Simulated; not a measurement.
# Formation energy of V_O(2) in ZrO₂

An O vacancy (V_O(2)) in ZrO₂ (P2₁/c), in a supercell of 96 atoms. The energies are PBEsol results of an electronic-structure code, at geometries from r²SCAN. The number in brackets tells inequivalent sites apart, in the order of the run's input. Formation energies are given with chemical potentials of the pure elements. For O this is the O-rich limit, where the defect costs the most; under Zr-rich conditions every energy is 5.28 eV lower. The solid line is the lowest formation energy, dotted lines continue each charge state, and the slope is the charge.

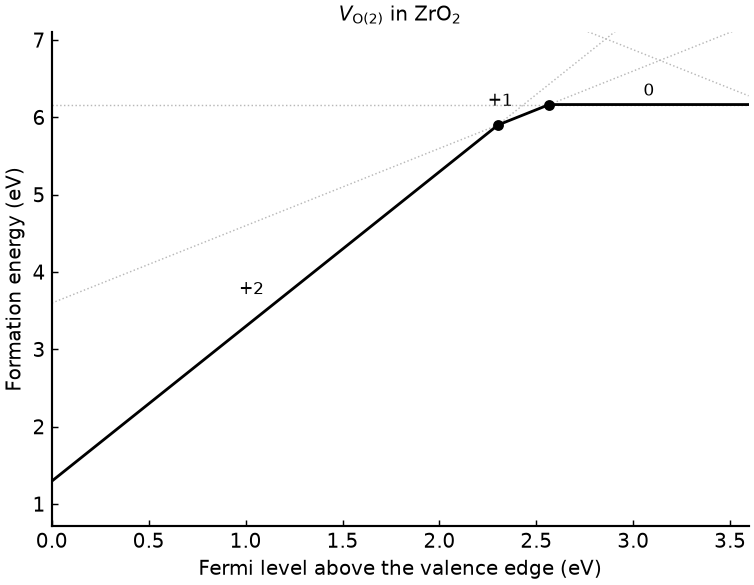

From the valence edge to the conduction edge the lowest charge state goes +2 → +1 → 0. The transition levels are ε(+2/+1) = 2.30 eV and ε(+1/0) = 2.57 eV, counted from the valence edge. ε(0/−1) lies less than 0.2 eV outside the gap, too little to rule it out inside.

| charge state | formation energy at the valence edge (eV) | at the conduction edge (eV) |
| --- | --- | --- |
| +2 | 1.30 | 8.49 |
| +1 | 3.60 | 7.19 |
| 0 | 6.17 | 6.17 |
| −1 | 9.87 | 6.28 |

Charge states from +2 to −1 were run. The corrections for finite cell size reach 0.15 eV. PBEsol gives a gap of 3.60 eV, probably less than the measured one, and it can misplace deep levels by an eV or more.

Values given without a source come from calculations.

Measured cost of this study's runs, whether or not they are used above, all on 8 threads of Arm Neoverse V2, shared host:

| run | level | formula | atoms | charge | k-mesh | cutoff | wall time |
| --- | --- | --- | --- | --- | --- | --- | --- |
| SCF and fields at the nuclei | PBEsol, spin-polarised | Zr32O63 | 95 | -1 | 1×1×1 | 420 eV | 61 s |
| SCF | PBEsol | Zr32O63 | 95 | 0 | 1×1×1 | 420 eV | 29 s |
| SCF and fields at the nuclei | PBEsol, spin-polarised | Zr32O63 | 95 | +1 | 1×1×1 | 420 eV | 58 s |
| SCF | PBEsol | Zr32O63 | 95 | +2 | 1×1×1 | 420 eV | 29 s |
| SCF and bands | PBEsol | ZrO2 | 12 | 0 | 2×2×2 | 420 eV | 15 s |
| place-levels (post-processing) | PBEsol | Zr32O63 | 95 | 0 | – | – | 0.24 s |

Each time is that of one step. Some steps read the files of earlier runs, which need not all be listed here.
